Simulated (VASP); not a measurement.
# Ag: density of states, PBE and PBE with spin–orbit coupling

Silver (Ag) in the cubic space group Fm3̄m; a = 4.085 Å. The same cell was run in VASP with PBE and PBE with spin–orbit coupling. Each set counts from its own Fermi level. Curves are smoothed (Gaussian, σ = 0.1 eV). Projections count the spheres around the atoms, so they don't add up to the total.

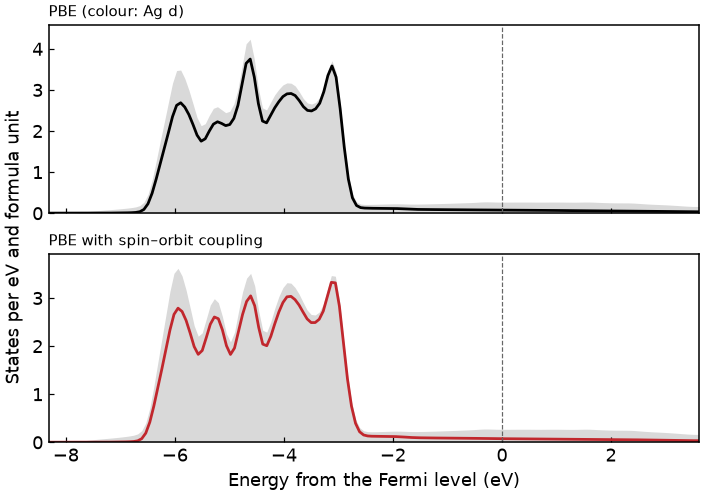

Means are taken over the group of filled bands that holds most of a shell.

| level | states at the Fermi level (per eV and formula unit) | mean energy of filled Ag d (eV) |
| --- | --- | --- |
| PBE | 0.27 | −4.40 |
| PBE with spin–orbit coupling | 0.27 | −4.41 |

The mean energies in the table differ by less than 0.1 eV. A mean energy doesn't show how spin–orbit coupling splits a shell; the curves do.

Unless a measurement is named, the values are calculated.

What the underlying runs cost (VASP, SCF and DOS, Ag, 1 atom, k-mesh 14×14×14, cutoff 400 eV), all on 2 MPI ranks of Intel Xeon 6975P-C (Granite Rapids), shared host:

| level | wall time |
| --- | --- |
| PBE | 7.4 s |
| PBE, spin-orbit | 25 s |
